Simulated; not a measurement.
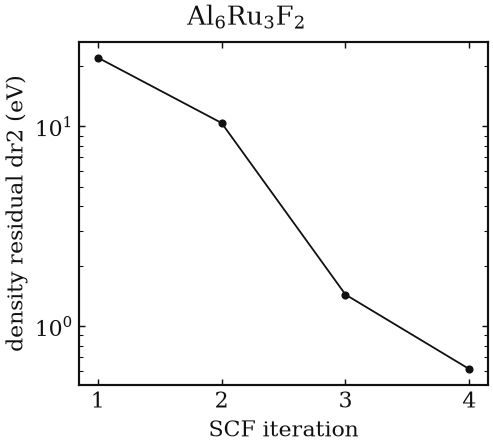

The plot shows the SCF iterations of a calculation: density residual dr2.

Al$_{6}$Ru$_{3}$F$_{2}$ (slab, 11 atoms in the cell), run with an electronic-structure code.

```
crystal:
  lattice:
    - [4.6715837672, 0.0, 0.0]
    - [-2.2687706633, 4.0836717023, 0.0]
    - [0.0, 0.0, 24.1677033641]
  atoms:
    - { symbol: Al, position: [0.3290116663, 0.6709883337, 0.3517090504] }
    - { symbol: Al, position: [0.6709883337, 0.3290116663, 0.3517090504] }
    - { symbol: Ru, position: [0.0, 0.0, 0.3517090504] }
    - { symbol: Al, position: [0.6697478427, 0.8296376782, 0.4430948428] }
    - { symbol: Al, position: [0.3240828666, 0.1591428188, 0.441558089] }
    - { symbol: Ru, position: [-0.0019326208, 0.5002973546, 0.4446033112] }
    - { symbol: Al, position: [0.8547663049, 0.1942744061, 0.5402196573] }
    - { symbol: Al, position: [0.1623189827, 0.8490625822, 0.5391551884] }
    - { symbol: Ru, position: [0.4731897038, 0.4780693238, 0.5266695982] }
    - { symbol: F, position: [0.5174859254, 0.9255833761, 0.5891399567] }
    - { symbol: F, position: [-0.110579493, 0.5389125315, 0.5917617871] }
basis:
  ecutwfc: 420
  xc_grid: 3
kpoints:
  mp_grid: { grid: [7, 7, 1] }
hamiltonian:
  xc: pbe
scf:
  occupations: { method: gaussian, width: 0.05 }
  algorithm: direct_min
output:
  forces: true
  eigenvalues: true
efield:
  axis: 3
  dipole_correction: true
  ramp_width: 0.04
magnetization:
  spin_polarized: true
```

Command:
```bash
dft run input.yaml --threads 2 --pin off --max-ram 5120MiB --backend cpu --events-out ev --progress --plain --runs-dir out
```

### Was self-consistency reached?

It did not finish: the time limit cut it off after 4 iterations. The residual is still falling at the last step (down to 0.6). From the first spectrum the program read the system as a metal and chose the LDOS preconditioner.

### Read the residual at the first and at the last step drawn.

It starts near 22 and ends near 0.6 eV.

The run behind this (11 atoms in its input) was stopped at its time limit after 6.6 min of wall time on 2 threads of Intel Xeon at 2.5 GHz (Skylake/Cascade Lake), with a peak memory of 2.3 GiB. The host was shared, so the time is rough. The program was a development build.
